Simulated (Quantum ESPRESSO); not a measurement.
**C (Diamond) under biaxial strain, [111] free**

How do the gap, the valleys and the masses of C (Diamond) change in a film strained to its substrate, grown along [111]? The cell was relaxed beforehand at this level; its volume lies 1.1 % under that of the starting entry.

Calculated with Quantum ESPRESSO 7.5; DFT PBEsol, scalar-relativistic, plane waves, GBRV ultrasoft pseudopotentials.

## Step 1: The starting structure

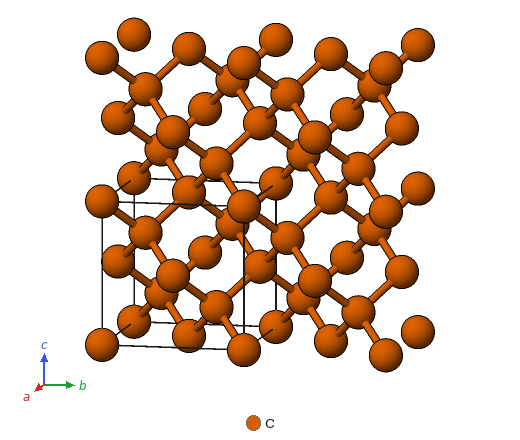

The cell as given, slightly off an axis (carbon orange). 1×2×2 cells are drawn. This picture shows the conventional cell, with its axes. Bonds to atoms that aren't drawn are left out. Some periodic images of atoms are drawn too.

## Step 2: Ground state

The ground state of the cell from which the strained cells are made.

The input, scf.in:

```
 &control
    calculation='scf',
    prefix='x',
    outdir='./tmp',
    pseudo_dir='./pseudo',
    tprnfor=.true.,
    tstress=.true.,
 /
 &system
    ibrav=0,
    nat=2,
    ntyp=1,
    ecutwfc=45.0,
    ecutrho=270.0,
    occupations='fixed',
    nbnd=6,
 /
 &electrons
    conv_thr=1.0d-12,
    mixing_beta=0.7,
    electron_maxstep=100,
 /
ATOMIC_SPECIES
 C      12.0110  C.upf
CELL_PARAMETERS angstrom
     0.000000000    1.777049355    1.777049355
     1.777049355    0.000000000    1.777049355
     1.777049355    1.777049355    0.000000000
ATOMIC_POSITIONS crystal
 C      0.500000000   0.500000000   0.500000000
 C      0.750000000   0.750000000   0.750000000
K_POINTS automatic
 8 8 8 0 0 0
```

Started as:

```sh
$ OMP_NUM_THREADS=1 mpirun -n 3 pw.x -nk 3 -in scf.in > scf.out
```

The program printed:

```text
Program PWSCF v.7.5

     This program is part of the open-source Quantum ESPRESSO suite
     for quantum simulation of materials; please cite
         "P. Giannozzi et al., J. Phys.:Condens. Matter 21 395502 (2009);
         "P. Giannozzi et al., J. Phys.:Condens. Matter 29 465901 (2017);
         "P. Giannozzi et al., J. Chem. Phys. 152 154105 (2020);
     in publications or presentations arising from this work. More details at

     Message from routine setup:
[...]
Total force =     0.000000     Total SCF correction =     0.000000

     Computing stress (Cartesian axis) and pressure

          total   stress  (Ry/bohr**3)                   (kbar)     P=        0.31
[...]
-0.00000000   0.00000208   0.00000000           -0.00        0.31        0.00
   0.00000000   0.00000000   0.00000208            0.00        0.00        0.31

     Writing all to output data dir ./tmp/x.save/ :
     XML data file, charge density, pseudopotentials, collected wavefunctions

   JOB DONE.
[key lines of the parts left out:]
!    total energy              =     -22.94753184 Ry
convergence has been achieved in   8 iterations
```

It took 2.3 s on 3 MPI ranks of Intel Xeon at 2.80GHz (Skylake/Cascade Lake), shared host; peak memory 0.08 GiB.

A gap read on the k-mesh alone can miss the band edges.

This step gave:

```yaml
free_energy: -312.2171 eV
energy_per_atom: -156.1085 eV
volume_per_atom: 5.612 Å³
pressure: 0.031 GPa
gap_on_the_ground_state_mesh: 4.037 eV
```

At this level the gap is 4.04 eV on the k-mesh of the self-consistent run, which can miss the band edges.

## Step 3: Cell, strain +0 %

The unstrained member of the series.

The input, scf.in:

```
 &control
    calculation='scf',
    prefix='x',
    outdir='./tmp',
    pseudo_dir='./pseudo',
    tprnfor=.true.,
    tstress=.true.,
 /
 &system
    ibrav=0,
    nat=2,
    ntyp=1,
    ecutwfc=45.0,
    ecutrho=270.0,
    occupations='smearing',
    smearing='gaussian',
    degauss=0.001,
 /
 &electrons
    conv_thr=1.0d-10,
    mixing_beta=0.7,
    electron_maxstep=100,
 /
ATOMIC_SPECIES
 C      12.0110  C.upf
CELL_PARAMETERS angstrom
     0.000030119    1.777079474    1.777079474
     1.777079474    0.000030119    1.777079474
     1.777079474    1.777079474    0.000030119
ATOMIC_POSITIONS crystal
 C      0.500000000   0.500000000   0.500000000
 C      0.750000000   0.750000000   0.750000000
K_POINTS automatic
 8 8 8 0 0 0
```

The program printed:

```text
[banner, memory and clock lines left out]
Program PWSCF v.7.5

     Message from routine setup:
     using ibrav=0 with symmetry is DISCOURAGED, use correct ibrav instead

     G-vector sticks info

     bravais-lattice index     =            0
     lattice parameter (alat)  =       4.7492  a.u.
     unit-cell volume          =      75.7419 (a.u.)^3
     number of atoms/cell      =            2
     number of atomic types    =            1
[...]
Total force =     0.000007     Total SCF correction =     0.000000

     Computing stress (Cartesian axis) and pressure

          total   stress  (Ry/bohr**3)                   (kbar)     P=        0.19
   0.00000132  -0.00000067  -0.00000067            0.19       -0.10       -0.10
  -0.00000067   0.00000132  -0.00000067           -0.10        0.19       -0.10
  -0.00000067  -0.00000067   0.00000132           -0.10       -0.10        0.19

     XML data file, charge density, pseudopotentials, collected wavefunctions
[key lines of the parts left out:]
!    total energy              =     -22.94753184 Ry
the Fermi energy is    16.0228 ev
convergence has been achieved in   7 iterations
```

Elapsed: 3.3 s, on 3 MPI ranks; peak memory 0.08 GiB.

The pressure is 0.02 GPa.

The run ends at a pressure of 0.02 GPa, with forces up to 1.2e-4 eV/Å.

## Step 4: Band edges, strain +0 %

Central differences along 13 directions give the curvature at each extremum. Two step lengths are used, which the caption names.

The input, bands.in:

```
 &control
  verbosity = 'high'
    calculation='bands',
    prefix='x',
    outdir='./tmp',
    pseudo_dir='./pseudo',
 /
 &system
  nbnd = 12
    ibrav=0,
    nat=2,
    ntyp=1,
    ecutwfc=45.0,
    ecutrho=270.0,
    occupations='smearing',
    smearing='gaussian',
    degauss=0.001,
 /
 &electrons
  diago_full_acc = .true.
  diago_thr_init = 1.0d-9
    conv_thr=1.0d-10,
    mixing_beta=0.7,
    electron_maxstep=100,
 /
ATOMIC_SPECIES
 C      12.0110  C.upf
CELL_PARAMETERS angstrom
     0.000030119    1.777079474    1.777079474
     1.777079474    0.000030119    1.777079474
     1.777079474    1.777079474    0.000030119
ATOMIC_POSITIONS crystal
 C      0.500000000   0.500000000   0.500000000
 C      0.750000000   0.750000000   0.750000000
K_POINTS crystal
 159
   0.000000000  0.367314811  0.367314811 1
   0.000000192  0.378628051  0.378628051 1
   0.011313239  0.367315003  0.378628051 1
   0.011313239  0.378628051  0.367315003 1
   0.007999804  0.375314615  0.383314148 1
  -0.007999533  0.375314344  0.367314811 1
   0.007999804  0.383314148  0.375314615 1
  -0.007999533  0.367314811  0.375314344 1
      [... 151 more points cut here ...]
```

Started as:

```sh
$ OMP_NUM_THREADS=1 mpirun -n 3 pw.x -nk 3 -in bands.in > bands.out
```

The program printed:

```text
[banner, memory and clock lines left out]
Program PWSCF v.7.5

     Atomic positions and unit cell read from directory:
     ./tmp/x.save/

     Message from routine setup:
     using ibrav=0 with symmetry is DISCOURAGED, use correct ibrav instead

     G-vector sticks info

     bravais-lattice index     =            0
     lattice parameter (alat)  =       4.7492  a.u.
     unit-cell volume          =      75.7419 (a.u.)^3
     number of atoms/cell      =            2
     number of atomic types    =            1
     number of electrons       =         8.00
[...]
35.5868  36.9467  46.8970  47.5568

          k = 0.5195 0.0160-0.0000 (   387 PWs)   bands (ev):

    -3.2211   5.1705   7.7444   7.7545  17.5783  20.3033  28.5389  28.5602
    35.4432  36.8746  46.3827  47.7522

          k = 0.5195-0.0000 0.0160 (   387 PWs)   bands (ev):

    -3.2211   5.1705   7.7444   7.7545  17.5783  20.3033  28.5389  28.5602
    35.4432  36.8746  46.3827  47.7522

     [... levels at further points cut ...]
          k = 0.0527 0.0158-0.0185 (   377 PWs)   bands (ev):

    -8.0674  13.1593  13.2976  13.4346  19.0946  19.3619  19.3920  27.1932
    32.7385  38.2814  39.6676  40.8829

     XML data file, pseudopotentials, collected wavefunctions
```

Run time: 5.4 s. Hardware: 3 MPI ranks; peak memory 0.08 GiB; 15 s of CPU time.

Principal masses from central differences at 0.008 and 0.03 1/Å; none where several bands meet, where no mass tensor could be fitted or where the gap at the point is too small for a parabola; 0.04 and 0.08 1/Å away from Γ, extrapolated to zero step, since the plane-wave count jumps with k; further search points (duplicates, points on the flank of a listed extremum, points without a mass tensor) are left out. Band extrema:

```
      band          point  k1      k2      k3  valleys in the zone  degeneracy  E - E_VBM (eV)  direct gap there (eV)  m1 (m_e)  m2 (m_e)  m3 (m_e)  DOS mass of one valley (m_e)  conductivity mass (m_e)  non-parabolicity (1/eV)
conduction  (0,0.37,0.37)   0  0.3673  0.3673                    6           1           4.035                  9.799     0.286     0.286      1.62                          0.51                    0.394                        -
   valence              Γ   0       0       0                    1           3               0                  5.567         -         -         -                             -                        -                        -
```

The gap is 4.035 eV.

## Step 5: Cell, strain -0.5 %

The strain in the plane is imposed. The free axis is adjusted in a few runs until its stress vanishes, with the ions relaxed where symmetry leaves them free; the last run is shown.

The input, relax.in:

```
 &control
    calculation='relax',
    prefix='x',
    outdir='./tmp',
    pseudo_dir='./pseudo',
    tprnfor=.true.,
    tstress=.true.,
    forc_conv_thr=1.5d-04,
    etot_conv_thr=1.0d-06,
    nstep=40,
 /
 &system
    ibrav=0,
    nat=2,
    ntyp=1,
    ecutwfc=45.0,
    ecutrho=270.0,
    occupations='smearing',
    smearing='gaussian',
    degauss=0.001,
 /
 &electrons
    conv_thr=1.0d-10,
    mixing_beta=0.7,
    electron_maxstep=100,
 /
 &ions
 /
ATOMIC_SPECIES
 C      12.0110  C.upf
CELL_PARAMETERS angstrom
     0.006595893    1.774760001    1.774760001
     1.774760001    0.006595893    1.774760001
     1.774760001    1.774760001    0.006595893
ATOMIC_POSITIONS crystal
 C      0.500000000   0.500000000   0.500000000
 C      0.750000000   0.750000000   0.750000000
K_POINTS automatic
 8 8 8 0 0 0
```

Started as:

```sh
$ OMP_NUM_THREADS=1 mpirun -n 3 pw.x -nk 3 -in relax.in > relax.out
```

The program printed:

```text
[banner, memory and clock lines left out]
Program PWSCF v.7.5

     Message from routine setup:
     using ibrav=0 with symmetry is DISCOURAGED, use correct ibrav instead

     G-vector sticks info

     bravais-lattice index     =            0
     lattice parameter (alat)  =       4.7430  a.u.
     unit-cell volume          =      75.0270 (a.u.)^3
     number of atoms/cell      =            2
     number of atomic types    =            1
[...]
bfgs converged in   3 scf cycles and   2 bfgs steps
     (criteria: energy <  1.0E-06 Ry, force <  1.5E-04 Ry/Bohr)

     End of BFGS Geometry Optimization

     Final energy             =     -22.9473467590 Ry

     File ./tmp/x.bfgs deleted, as requested
Begin final coordinates

ATOMIC_POSITIONS (crystal)
C                0.5000593716        0.5000593716        0.5000593716
C                0.7499406284        0.7499406284        0.7499406284
End final coordinates

     XML data file, charge density, pseudopotentials, collected wavefunctions
[key lines of the parts left out:]
!    total energy              =     -22.94734676 Ry
the Fermi energy is    16.2404 ev
convergence has been achieved in   4 iterations
```

Wall time 6.8 s (3 MPI ranks); peak memory 0.22 GiB; 19 s of CPU time.

Hardly anything moved in the relaxation; the energy changed by under 0.2 meV an atom.

With a free strain of +0.06 %, built into this cell, the stress on the free axis is gone.

## Step 6: Band edges, strain -0.5 %

The input, bands.in:

```
 &control
  verbosity = 'high'
    calculation='bands',
    prefix='x',
    outdir='./tmp',
    pseudo_dir='./pseudo',
 /
 &system
  nbnd = 12
    ibrav=0,
    nat=2,
    ntyp=1,
    ecutwfc=45.0,
    ecutrho=270.0,
    occupations='smearing',
    smearing='gaussian',
    degauss=0.001,
 /
 &electrons
  diago_full_acc = .true.
  diago_thr_init = 1.0d-9
    conv_thr=1.0d-10,
    mixing_beta=0.7,
    electron_maxstep=100,
 /
 ATOMIC_SPECIES
 C      12.0110  C.upf
CELL_PARAMETERS angstrom
     0.006595893    1.774760001    1.774760001
     1.774760001    0.006595893    1.774760001
     1.774760001    1.774760001    0.006595893
ATOMIC_POSITIONS crystal
 C      0.500059372   0.500059372   0.500059372
 C      0.749940628   0.749940628   0.749940628
K_POINTS crystal
 212
  -0.000836941  0.367323674  0.367323674 1
  -0.000794950  0.378622147  0.378622147 1
   0.010461532  0.367365665  0.378622147 1
   0.010461532  0.378622147  0.367365665 1
   0.007181978  0.375342593  0.383302128 1
  -0.008796476  0.375283209  0.367323674 1
   0.007181978  0.383302128  0.375342593 1
  -0.008796476  0.367323674  0.375283209 1
      [... 204 more points cut here ...]
```

Started as:

```sh
$ OMP_NUM_THREADS=1 mpirun -n 3 pw.x -nk 3 -in bands.in > bands.out
```

The program printed:

```text
[banner, memory and clock lines left out]
Program PWSCF v.7.5

     Atomic positions and unit cell read from directory:
     ./tmp/x.save/

     Message from routine setup:
     using ibrav=0 with symmetry is DISCOURAGED, use correct ibrav instead

     G-vector sticks info

     bravais-lattice index     =            0
     lattice parameter (alat)  =       4.7430  a.u.
     unit-cell volume          =      75.0270 (a.u.)^3
     number of atoms/cell      =            2
     number of atomic types    =            1
     number of electrons       =         8.00
[...]
35.9609  37.2811  47.2276  47.8904

          k = 0.5210 0.0144-0.0016 (   385 PWs)   bands (ev):

    -3.1339   5.2956   7.8241   7.9050  17.7713  20.4958  28.8523  28.8639
    35.8128  37.2062  46.7445  48.0975

          k = 0.5210-0.0016 0.0144 (   385 PWs)   bands (ev):

    -3.1339   5.2956   7.8241   7.9050  17.7713  20.4958  28.8523  28.8639
    35.8128  37.2062  46.7445  48.0975

     [... levels at further points cut ...]
          k = 0.0204-0.0165-0.0200 (   366 PWs)   bands (ev):

    -8.0655  13.5527  13.6454  13.6633  19.2345  19.3951  19.4296  27.5574
    32.9609  39.7148  39.8506  41.1137

     XML data file, pseudopotentials, collected wavefunctions
```

The job ended after 7.3 s (3 MPI ranks; peak memory 0.22 GiB; 21 s of CPU time).

Principal masses from central differences at 0.008 and 0.03 1/Å; none where several bands meet, where no mass tensor could be fitted or where the gap at the point is too small for a parabola; 0.04 and 0.08 1/Å away from Γ, extrapolated to zero step, since the plane-wave count jumps with k; further search points (duplicates, points on the flank of a listed extremum, points without a mass tensor) are left out. Band extrema:

```csv
band,point,k1,k2,k3,valleys in the zone,degeneracy,E - E_VBM (eV),direct gap there (eV),m1 (m_e),m2 (m_e),m3 (m_e),DOS mass of one valley (m_e),conductivity mass (m_e),non-parabolicity (1/eV)
conduction,"(0,0.37,0.37)",-8.00e-4,0.3673,0.3673,6,1,4.046,9.837,0.276,0.296,1.64,0.511,0.394,-
valence,Γ,0,0,0,1,2,0,5.479,-,-,-,-,-,-
```

The gap is 4.046 eV, +11 meV against the first member of the series.

## Step 7: Cell, strain +0.5 %

Edit relax.in of step 5 so:

```diff
@@ -31,5 +31,5 @@
 CELL_PARAMETERS angstrom
-     0.006595893    1.774760001    1.774760001
-     1.774760001    0.006595893    1.774760001
-     1.774760001    1.774760001    0.006595893
+    -0.006525940    1.779408662    1.779408662
+     1.779408662   -0.006525940    1.779408662
+     1.779408662    1.779408662   -0.006525940
 ATOMIC_POSITIONS crystal
```

Started as:

```sh
$ OMP_NUM_THREADS=1 mpirun -n 3 pw.x -nk 3 -in relax.in > relax.out
```

The program printed:

```text
[banner, memory and clock lines left out]
Program PWSCF v.7.5

     Message from routine setup:
     using ibrav=0 with symmetry is DISCOURAGED, use correct ibrav instead

     G-vector sticks info

     bravais-lattice index     =            0
     lattice parameter (alat)  =       4.7554  a.u.
     unit-cell volume          =      76.4604 (a.u.)^3
     number of atoms/cell      =            2
     number of atomic types    =            1
[...]
bfgs converged in   3 scf cycles and   2 bfgs steps
     (criteria: energy <  1.0E-06 Ry, force <  1.5E-04 Ry/Bohr)

     End of BFGS Geometry Optimization

     Final energy             =     -22.9473872727 Ry

     File ./tmp/x.bfgs deleted, as requested
Begin final coordinates

ATOMIC_POSITIONS (crystal)
C                0.4999472565        0.4999472565        0.4999472565
C                0.7500527435        0.7500527435        0.7500527435
End final coordinates

     XML data file, charge density, pseudopotentials, collected wavefunctions
[key lines of the parts left out:]
!    total energy              =     -22.94738727 Ry
the Fermi energy is    15.8134 ev
convergence has been achieved in   4 iterations
```

Elapsed: 6 s, on 3 MPI ranks; peak memory 0.22 GiB.

No atom moved by 0.005 Å in the relaxation.

With a free strain of -0.05 %, built into this cell, the stress on the free axis is gone.

## Step 8: Band edges, strain +0.5 %

The input, bands.in:

```
 &control
  verbosity = 'high'
    calculation='bands',
    prefix='x',
    outdir='./tmp',
    pseudo_dir='./pseudo',
 /
 &system
  nbnd = 12
    ibrav=0,
    nat=2,
    ntyp=1,
    ecutwfc=45.0,
    ecutrho=270.0,
    occupations='smearing',
    smearing='gaussian',
    degauss=0.001,
 /
 &electrons
  diago_full_acc = .true.
  diago_thr_init = 1.0d-9
    conv_thr=1.0d-10,
    mixing_beta=0.7,
    electron_maxstep=100,
 /
 ATOMIC_SPECIES
 C      12.0110  C.upf
CELL_PARAMETERS angstrom
    -0.006525940    1.779408662    1.779408662
     1.779408662   -0.006525940    1.779408662
     1.779408662    1.779408662   -0.006525940
ATOMIC_POSITIONS crystal
 C      0.499947256   0.499947256   0.499947256
 C      0.750052744   0.750052744   0.750052744
K_POINTS crystal
 212
   0.000796340  0.367469070  0.367469070 1
   0.000754794  0.378797137  0.378797137 1
   0.012124407  0.367427524  0.378797137 1
   0.012124407  0.378797137  0.367427524 1
   0.008777116  0.375449846  0.383489376 1
  -0.007243191  0.375508600  0.367469070 1
   0.008777116  0.383489376  0.375449846 1
  -0.007243191  0.367469070  0.375508600 1
      [... 204 more points cut here ...]
```

Started as:

```sh
$ OMP_NUM_THREADS=1 mpirun -n 3 pw.x -nk 3 -in bands.in > bands.out
```

The program printed:

```text
[banner, memory and clock lines left out]
Program PWSCF v.7.5

     Atomic positions and unit cell read from directory:
     ./tmp/x.save/

     Message from routine setup:
     using ibrav=0 with symmetry is DISCOURAGED, use correct ibrav instead

     G-vector sticks info

     bravais-lattice index     =            0
     lattice parameter (alat)  =       4.7554  a.u.
     unit-cell volume          =      76.4604 (a.u.)^3
     number of atoms/cell      =            2
     number of atomic types    =            1
     number of electrons       =         8.00
[...]
35.2217  36.6210  46.5623  47.2025

          k = 0.5182 0.0175 0.0015 (   387 PWs)   bands (ev):

    -3.3026   5.0400   7.5949   7.6740  17.3844  20.1122  28.2301  28.2629
    35.0826  36.5519  46.0239  47.4097

          k = 0.5182 0.0015 0.0175 (   387 PWs)   bands (ev):

    -3.3026   5.0400   7.5949   7.6740  17.3844  20.1122  28.2301  28.2629
    35.0826  36.5519  46.0239  47.4097

     [... levels at further points cut ...]
          k = 0.0203-0.0167-0.0201 (   394 PWs)   bands (ev):

    -8.1538  13.1954  13.3018  13.3282  18.8948  18.9288  19.0490  26.7817
    32.3705  39.1959  39.2863  40.5116

     XML data file, pseudopotentials, collected wavefunctions
```

The job ended after 6.2 s (3 MPI ranks; peak memory 0.22 GiB).

Principal masses from central differences at 0.008 and 0.03 1/Å; none where several bands meet, where no mass tensor could be fitted or where the gap at the point is too small for a parabola; 0.04 and 0.08 1/Å away from Γ, extrapolated to zero step, since the plane-wave count jumps with k; further search points (duplicates, points on the flank of a listed extremum, points without a mass tensor) are left out; none for the valence maximum, since another band lies close below it and the curvature changes within a few kT or between the two step lengths. Band extrema:

```csv
band,point,k1,k2,k3,valleys in the zone,degeneracy,E - E_VBM (eV),direct gap there (eV),m1 (m_e),m2 (m_e),m3 (m_e),DOS mass of one valley (m_e),conductivity mass (m_e),non-parabolicity (1/eV)
conduction,"(0,0.37,0.37)",8.00e-4,0.3675,0.3675,6,1,4,9.684,0.277,0.296,1.62,0.51,0.394,-
valence,Γ,0,0,0,1,1,0,5.479,-,-,-,-,-,-
```

The gap is 4.000 eV, -35 meV against the first member of the series.

(Continued in part 2 of 3.)

[Launcher and loader lines and one remark on files are left out of these logs.]

[Logs are printed without paths, hosts, clocks, repeated set-up lines and the standing remarks that a program may print on its own settings, such as how far it seeks lower states.]

[Hosts, paths, dates, database ids (printed as entryN), source tags and the programs' standing remarks are cut or masked in the printed files.]
